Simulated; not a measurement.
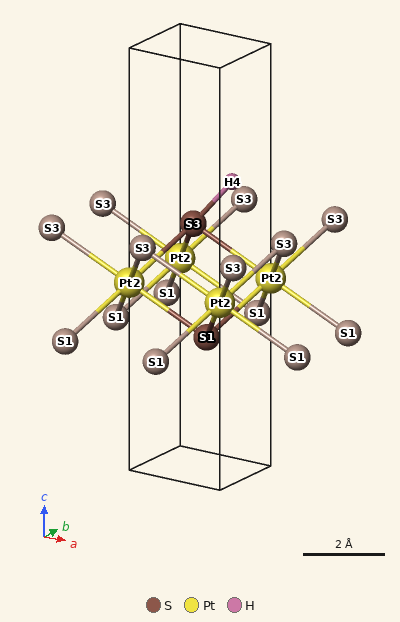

**Figure 1.** The input geometry (ball-and-stick view of the cell of the calculation, with the vacuum cut short, seen slightly off an axis; neighbours outside the cell are drawn fainter; atoms are numbered from 1 in the order of the input). An atom can appear more than once, as a periodic image.

## Geometry relaxation, with input and output: PtHS₂ (part 1 of 4)

- system: PtHS₂ (slab, 4 atoms in the cell)
- method: DFT PBE+D3(BJ), scalar-relativistic, plane waves, PAW, PAW set soft_1, spin-polarised

The structure derives from an entry of the Crystallography Open Database. The input holds or restrains some coordinates. Forces given for the steps count only the free coordinates. Figures and captions count atoms from 1; the log counts them from 0 in places.

**The program's output**
```
Engine: dft, x86_64-unknown-linux-gnu
Pseudopotentials: kind: paw
Pseudopotential: S, paw, valence charge 6, recommended cutoff 420 eV (normal), [file]
Pseudopotential: Pt, paw, valence charge 18, recommended cutoff 420 eV (normal), [file]
Pseudopotential: H, paw, valence charge 1, recommended cutoff 420 eV (normal), [file]
Functional definition: PBE
  parameter kappa = 0.804
  parameter beta = 0.06672455060314922
  exchange = pbe_x(kappa = kappa, mu = beta*pi^2/3)
  correlation = pbe_c(beta = beta)
Crystal: 4 atoms, lattice volume = 195.338 Å³
Basis set: ecut = 420 eV, 3775 PW (Γ), exchange–correlation on 48×48×250 points (8 copies of the dense FFT grid, shifted against one another)
Bands: 20, of which v1, the nominal top of the filled ones, is band 16 counted from 1 (15 counted from 0)
Symmetry: 2 space group operations
k-points: 25 of 81 (time reversal used)
Non-local potential: S, projectors of the file, l = 0: 2, l = 1: 2, l = 2: 1
Non-local potential: Pt, projectors of the file, l = 0: 3, l = 1: 2, l = 2: 2, l = 3: 1
Non-local potential: H, projectors of the file, l = 0: 2, l = 1: 1
PAW form: soft (Blöchl's): semilocal exchange-correlation on the pseudo side does not see the compensation charge
PAW one-centre angular grid: S, 110 points (default); XC on 64 Gauss nodes
PAW one-centre angular grid: Pt, 590 points (default); XC on 64 Gauss nodes
PAW one-centre angular grid: H, 110 points (default); XC on 64 Gauss nodes
Initial density: superposition of atomic densities (neutral atoms: chi_scale 0, normalization atom)
Starting moments: Σ|m| = 1 μB on 1 of 4 sites
Initial wavefunctions: pseudopotential atomic-orbital guess
Functional: x = pbe(κ = 0.804, μ = 0.2195149727645171), c = pbe(β = 0.06672455060314922)
SCF iter   1: F=—  HF=-14345.710946 eV  |F-HF|=—  |Δ(HF+E_count)|=         —  Δρ=2.90e-2 (↑2.19e-2 ↓2.90e-2)  dr2=5.58e0  dr2_m=1.55e-1  M=0.697 μB ∫|m|=0.789 μB  β_m=0.30  ethr=3.10e-3  p=0.000 e·Å  D=5.29e-6 V/Å  ΔV_dip=-0.00 eV  dr2_dipole=9.81e-2  V_vac-E_F(+/−)=4.19/4.19 eV  ⟨swp⟩=10.8  Hψ=7374  notcnv=0
efield: sawtooth ramp at fractional position 0.8027 (placed from the atoms, in the widest stretch of the axis that holds none; the zero of the levels goes with the place), width 0.0400; the density the first Hamiltonian is built on has a dipole p = 0.000 e·Å; the dipole correction subtracts the counter field D = 5.29e-6 V/Å, which shifts the + side's vacuum level by -0.00 eV against the − side's; the planar-averaged density in the ramp window peaks in size at 6.2e-6 e/Å³
preconditioner: auto → LDOS  [metal: Δε(μ)=0.017 eV  Ē_g=9.431 eV  σ=0.050 eV  W_gap=0.18  n_scr=10 (ndim 8)  ℏωp=12.7 eV  f_vac=0.641  D(μ)=2.75/eV (n_scr^D=8)]
spin=Collinear: LDOS preconditioning applied to the charge; magnetization (m = ρ↑ − ρ↓) channel mixes plain (no charge-response kernel on spin).
SCF iter   2: F=—  HF=-14345.498475 eV  |F-HF|=—  |Δ(HF+E_count)|=   2.12e-1  Δρ=2.23e-2 (↑1.65e-2 ↓2.23e-2)  dr2=3.37e0  dr2_m=1.01e-1  M=0.672 μB ∫|m|=0.749 μB  β_m=0.30  ethr=3.10e-3  p=0.017 e·Å  D=1.56e-2 V/Å  ΔV_dip=-0.28 eV  dr2_dipole=4.77e-2  V_vac-E_F(+/−)=4.04/4.32 eV  ⟨swp⟩=2.4  Hψ=1839  notcnv=0  defer=12  κ⁻¹=1.0e0(r=1)
SCF iter   3: F=—  HF=-14345.082718 eV  |F-HF|=—  |Δ(HF+E_count)|=   4.16e-1  Δρ=1.04e-2 (↑7.76e-3 ↓1.04e-2)  dr2=4.03e-1  dr2_m=6.77e-2  M=0.611 μB ∫|m|=0.686 μB  β_m=0.30  ethr=3.10e-3  p=0.068 e·Å  D=6.26e-2 V/Å  ΔV_dip=-1.13 eV  dr2_dipole=1.19e-3  V_vac-E_F(+/−)=3.51/4.64 eV  ⟨swp⟩=3.3  Hψ=2611  notcnv=0  defer=12  κ⁻¹=5.7e-3(r=2)
SCF iter   4: F=—  HF=-14345.104737 eV  |F-HF|=—  |Δ(HF+E_count)|=   2.20e-2  Δρ=6.99e-3 (↑5.06e-3 ↓6.99e-3)  dr2=1.36e-1  dr2_m=4.49e-2  M=0.542 μB ∫|m|=0.610 μB  β_m=0.30  ethr=1.30e-3  p=0.082 e·Å  D=7.61e-2 V/Å  ΔV_dip=-1.37 eV  dr2_dipole=5.86e-3  V_vac-E_F(+/−)=3.48/4.85 eV  ⟨swp⟩=2.7  Hψ=1656  notcnv=0  defer=12  κ⁻¹=2.6e-3(r=3)
SCF iter   5: F=—  HF=-14345.145065 eV  |F-HF|=—  |Δ(HF+E_count)|=   4.03e-2  Δρ=5.32e-3 (↑3.94e-3 ↓5.32e-3)  dr2=6.69e-2  dr2_m=3.13e-2  M=0.442 μB ∫|m|=0.509 μB  β_m=0.30  ethr=4.40e-4  p=0.091 e·Å  D=8.43e-2 V/Å  ΔV_dip=-1.52 eV  dr2_dipole=8.70e-3  V_vac-E_F(+/−)=3.47/4.99 eV  ⟨swp⟩=2.4  Hψ=1235  notcnv=0  defer=13  κ⁻¹=1.2e-3(r=4)
SCF iter   6: F=—  HF=-14345.173359 eV  |F-HF|=—  |Δ(HF+E_count)|=   2.83e-2  Δρ=4.19e-3 (↑3.03e-3 ↓4.19e-3)  dr2=2.00e-2  dr2_m=2.22e-2  M=0.378 μB ∫|m|=0.441 μB  β_m=0.30  ethr=2.16e-4  p=0.095 e·Å  D=8.76e-2 V/Å  ΔV_dip=-1.58 eV  dr2_dipole=4.35e-3  V_vac-E_F(+/−)=3.54/5.12 eV  ⟨swp⟩=3.6  Hψ=1600  notcnv=0  defer=13  κ⁻¹=1.7e-4(r=5)
SCF iter   7: F=—  HF=-14345.190940 eV  |F-HF|=—  |Δ(HF+E_count)|=   1.76e-2  Δρ=3.52e-3 (↑2.57e-3 ↓3.52e-3)  dr2=1.20e-2  dr2_m=1.51e-2  M=0.342 μB ∫|m|=0.399 μB  β_m=0.30  ethr=6.46e-5  p=0.092 e·Å  D=8.49e-2 V/Å  ΔV_dip=-1.53 eV  dr2_dipole=2.53e-3  V_vac-E_F(+/−)=3.63/5.15 eV  ⟨swp⟩=2.0  Hψ=1513  notcnv=0  defer=14  κ⁻¹=8.3e-5(r=6)
SCF iter   8: F=—  HF=-14345.202763 eV  |F-HF|=—  |Δ(HF+E_count)|=   1.18e-2  Δρ=2.85e-3 (↑2.20e-3 ↓2.85e-3)  dr2=6.28e-3  dr2_m=1.01e-2  M=0.323 μB ∫|m|=0.372 μB  β_m=0.30  ethr=3.86e-5  p=0.089 e·Å  D=8.21e-2 V/Å  ΔV_dip=-1.48 eV  dr2_dipole=1.21e-3  V_vac-E_F(+/−)=3.69/5.17 eV  ⟨swp⟩=2.0  Hψ=1397  notcnv=0  defer=15  κ⁻¹=5.8e-5(r=7)
SCF iter   9: F=—  HF=-14345.210635 eV  |F-HF|=—  |Δ(HF+E_count)|=   7.87e-3  Δρ=1.99e-3 (↑1.99e-3 ↓1.97e-3)  dr2=5.24e-4  dr2_m=6.91e-3  M=0.304 μB ∫|m|=0.348 μB  β_m=1.07  ethr=2.03e-5  p=0.084 e·Å  D=7.78e-2 V/Å  ΔV_dip=-1.40 eV  dr2_dipole=3.44e-5  V_vac-E_F(+/−)=3.76/5.16 eV  ⟨swp⟩=2.8  Hψ=1653  notcnv=0  defer=15
Mixer restart at iter 9: flushing history
spin-set hold released at iteration 9 (site moments contracting): the magnetisation degrees of freedom join the quasi-Newton model from the next iteration; the mixer history was flushed
SCF iter  10: F=—  HF=-14345.224940 eV  |F-HF|=—  |Δ(HF+E_count)|=   1.43e-2  Δρ=1.18e-3 (↑8.03e-4 ↓1.18e-3)  dr2=1.63e-3  dr2_m=1.58e-3  M=0.224 μB ∫|m|=0.251 μB  β_m=0.42  ethr=1.69e-6  p=0.084 e·Å  D=7.75e-2 V/Å  ΔV_dip=-1.39 eV  dr2_dipole=3.45e-4  V_vac-E_F(+/−)=3.80/5.19 eV  ⟨swp⟩=3.0  Hψ=2261  notcnv=0  defer=15
density mixer auto → msr1: a metal under ldos (density of states about μ 0.87 of a free-electron gas's, 10 screened modes)
SCF iter  11: F=—  HF=-14345.227006 eV  |F-HF|=—  |Δ(HF+E_count)|=   2.07e-3  Δρ=1.01e-3 (↑6.55e-4 ↓1.01e-3)  dr2=1.39e-3  dr2_m=1.15e-3  M=0.203 μB ∫|m|=0.226 μB  β_m=0.71  ethr=1.69e-6  p=0.083 e·Å  D=7.69e-2 V/Å  ΔV_dip=-1.38 eV  dr2_dipole=3.35e-4  V_vac-E_F(+/−)=3.81/5.19 eV  ⟨swp⟩=2.0  Hψ=1592  notcnv=0  defer=15
SCF iter  12: F=—  HF=-14345.230826 eV  |F-HF|=—  |Δ(HF+E_count)|=   3.82e-3  Δρ=5.08e-4 (↑4.25e-4 ↓5.08e-4)  dr2=8.09e-4  dr2_m=3.23e-4  M=0.102 μB ∫|m|=0.111 μB  β_m=0.85  ethr=1.69e-6  p=0.080 e·Å  D=7.45e-2 V/Å  ΔV_dip=-1.34 eV  dr2_dipole=1.78e-4  V_vac-E_F(+/−)=3.83/5.16 eV  ⟨swp⟩=3.3  Hψ=2427  notcnv=0  defer=15
SCF iter  13: F=—  HF=-14345.231516 eV  |F-HF|=—  |Δ(HF+E_count)|=   6.90e-4  Δρ=2.42e-4 (↑2.42e-4 ↓1.70e-4)  dr2=3.49e-4  dr2_m=4.71e-5  M=0.035 μB ∫|m|=0.038 μB  β_m=0.90  ethr=1.69e-6  p=0.079 e·Å  D=7.31e-2 V/Å  ΔV_dip=-1.32 eV  dr2_dipole=6.39e-5  V_vac-E_F(+/−)=3.84/5.15 eV  ⟨swp⟩=2.5  Hψ=2167  notcnv=0  defer=15
SCF iter  14: F=—  HF=-14345.231608 eV  |F-HF|=—  |Δ(HF+E_count)|=   9.18e-5  Δρ=8.26e-5 (↑7.94e-5 ↓8.26e-5)  dr2=9.66e-5  dr2_m=2.64e-6  M=0.006 μB ∫|m|=0.006 μB  β_m=0.88  ethr=1.13e-6  p=0.078 e·Å  D=7.25e-2 V/Å  ΔV_dip=-1.30 eV  dr2_dipole=1.58e-7  V_vac-E_F(+/−)=3.84/5.15 eV  ⟨swp⟩=2.0  Hψ=1670  notcnv=0  defer=15
SCF iter  15: F=—  HF=-14345.231606 eV  |F-HF|=—  |Δ(HF+E_count)|=   2.44e-6  Δρ=6.78e-5 (↑6.78e-5 ↓4.45e-5)  dr2=3.01e-5  dr2_m=1.91e-6  M=0.009 μB ∫|m|=0.009 μB  β_m=0.80  ethr=3.12e-7  p=0.078 e·Å  D=7.25e-2 V/Å  ΔV_dip=-1.30 eV  dr2_dipole=1.66e-6  V_vac-E_F(+/−)=3.85/5.15 eV  ⟨swp⟩=2.0  Hψ=1476  notcnv=0  defer=15
SCF iter  16: F=—  HF=-14345.231606 eV  |F-HF|=—  |Δ(HF+E_count)|=   8.11e-7  Δρ=3.14e-5 (↑3.14e-5 ↓2.03e-5)  dr2=5.64e-6  dr2_m=6.10e-7  M=0.005 μB ∫|m|=0.006 μB  β_m=0.86  ethr=5.04e-8  p=0.078 e·Å  D=7.24e-2 V/Å  ΔV_dip=-1.30 eV  dr2_dipole=3.28e-7  V_vac-E_F(+/−)=3.85/5.15 eV  ⟨swp⟩=19.3  Hψ=10289  notcnv=0
SCF iter  17: F=—  HF=-14345.231609 eV  |F-HF|=—  |Δ(HF+E_count)|=   3.03e-6  Δρ=1.11e-5 (↑1.11e-5 ↓7.83e-6)  dr2=8.73e-7  dr2_m=2.01e-8  M=0.000 μB ∫|m|=0.000 μB  β_m=0.85  ethr=1.82e-8  p=0.078 e·Å  D=7.23e-2 V/Å  ΔV_dip=-1.30 eV  dr2_dipole=6.81e-8  V_vac-E_F(+/−)=3.85/5.15 eV  ⟨swp⟩=16.4  Hψ=9432  notcnv=0
SCF iter  18: F=—  HF=-14345.231610 eV  |F-HF|=—  |Δ(HF+E_count)|=   2.51e-7  Δρ=4.51e-6 (↑4.51e-6 ↓2.86e-6)  dr2=1.09e-7  dr2_m=1.21e-8  M=0.001 μB ∫|m|=0.001 μB  β_m=0.92  ethr=2.82e-9  p=0.078 e·Å  D=7.23e-2 V/Å  ΔV_dip=-1.30 eV  dr2_dipole=1.17e-8  V_vac-E_F(+/−)=3.85/5.15 eV  ⟨swp⟩=13.8  Hψ=8204  notcnv=0
SCF iter  19: F=-14345.231610 eV  HF=-14345.231610 eV  |F-HF|=4.09e-9  |Δ(HF+E_count)|=   9.55e-8  Δρ=1.99e-6 (↑1.73e-6 ↓1.99e-6)  dr2=2.63e-8  dr2_m=2.91e-9  M=0.000 μB ∫|m|=0.000 μB  ethr=3.52e-10  p=0.078 e·Å  D=7.23e-2 V/Å  ΔV_dip=-1.30 eV  dr2_dipole=4.76e-9  V_vac-E_F(+/−)=3.85/5.15 eV  ⟨swp⟩=12.6  Hψ=7904  notcnv=0
WARN: the starting moments were not kept: the SCF closed with an absolute magnetisation of 2.6e-4 μB, where they sum to 1 μB in size (1 site). That is at most 0.1 of that sum. Measured as dr2_m measures the in/out step, that magnetisation stands 1.2e-8 eV from none, at or under the dr2_threshold of 1.6e-5 eV: it is no larger than a step whose dr2_m would equal this threshold. The system may hold no moment; this SCF shows only that its start led to no more than that. To try another start: raise the starting moments (crystal.atoms[].spin, magnetization.per_species, magnetization.initial_magnetization, or on a non-collinear deck that types none of these the spinor_matrix: blocks that start its atoms; where the total moment is fixed, keep their sum and leave initial_magnetization as it is; typed ones take the place of any that the run laid by itself, positive ones on a crystal's lanthanoids without a Hubbard term where scf.initial_density.shell_occupations: [] is typed) or, if the notice of its spin-set hold's release reads "site moments contracting" or "site moments show no strong build", lengthen the hold (scf.mixing.spin_hold: { on: { confirm: 4 } }). Each may lead to a state that holds a moment. A second SCF, from the converged charge density, with the starting moments and any scf.initial_density.shell_occupations laid on it anew, would have followed, and was not run: the deck does not ask for one (magnetization.retry_lost_moments is false, the default). To let it run, set magnetization.retry_lost_moments: true and run the deck again, where that key's refused combinations let it; where memory then withholds it, that run's warning says so.
SCF 1 converged in 19 iterations: F = -14345.231610 eV  dr2 = 2.63e-8
  greatest PAW one-centre occupation: 1.000 electrons in one spin orbital (limit 2), on the Pt atom at site 1 (counted from 0), in its partial waves of l = 0
relax step   1: F+E_penalty+E_count = -14345.23160982 eV  Δ(F+E_penalty+E_count) = +0.000e0 eV  max|allowed force component| = 5.421e-1 eV/Å  Δτ_max = 0.0000 Å  (19 SCF iters, dr2 threshold 1.56e-5 eV, accepted)
Initial density: handed on by an earlier stage of this run
Starting moments: Σ|m| = 1 μB on 1 of 4 sites; this step starts from the density that it was given
Initial wavefunctions: those handed on with the density
iter 1 solved again at ethr=1.48e-5 eV; its pass at ethr=3.10e-3 eV (dr2=4.59e-3 eV) is discarded
```

The PBE+D3(BJ) relaxation behind this (4 atoms in its input) took 96 s of wall time on one thread of Intel Xeon 6975P-C (Granite Rapids), with a peak memory of 0.51 GiB. Launch command: `dft run input.yaml --threads 1 --pin off --max-ram 3072MiB --backend cpu --events-out ev --progress --plain --runs-dir out`. The host was shared, and the program was a development build.
